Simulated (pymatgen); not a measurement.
# Ba₃Ca₂Si₂N₆ seen with X-rays and with neutrons

Ba₃Ca₂Si₂N₆ (space group C2/c, No. 15), with a = 10.149 Å, b = 6.884 Å, c = 13.441 Å and β = 101.9° (computed by DFT). The two patterns below are simulations from the same structure, for X-rays of 0.8266 Å and neutrons of 1.225 Å (without magnetic scattering). The axis d doesn’t depend on the wavelength, so lines of the same planes stand at the same place.

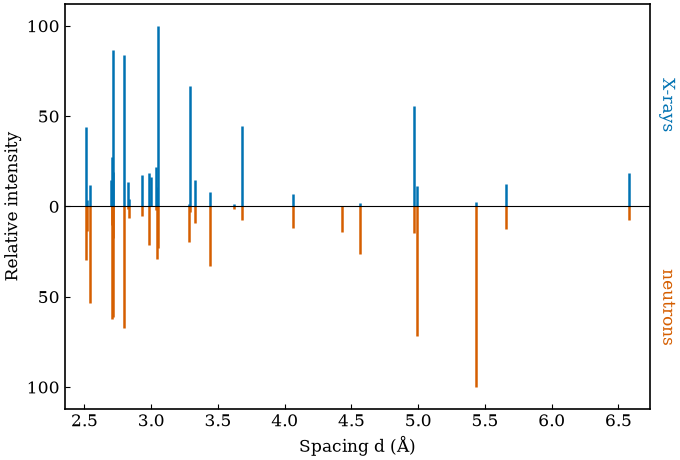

In the range that both cover, (022) (d = 3.050 Å) is the strongest line with X-rays and (111̄) (d = 5.434 Å) with neutrons. (111̄) goes from 2 % with X-rays to 100 % with neutrons. (022) goes from 100 % with X-rays to 23 % with neutrons. X-rays scatter from electrons, so Ba with 56 of them outweighs N with 7, and the atoms' scattering falls off towards small d. Neutrons scatter from nuclei, without such a fall-off, and with scattering lengths that have nothing to do with the number of electrons: 5.1 fm for Ba, 4.7 fm for Ca, 4.1 fm for Si and 9.4 fm for N. The X-ray pattern was computed with B factors of 0.3 to 0.7 Å², the neutron pattern with B factors of 0.6 to 0.9 Å². Both patterns are scaled to their strongest line in the range shown; lines under about 1 % are missing. The structure is taken as given: this run doesn't tell whether it is the form that the compound takes at room conditions.

Measured cost of the runs behind these results (pymatgen, Ba3Ca2Si2N6), all on 1 thread of Arm Neoverse V2, shared host:

| run | wall time |
| --- | --- |
| X-ray powder pattern | 1.2 s |
| neutron powder pattern | 1.2 s |
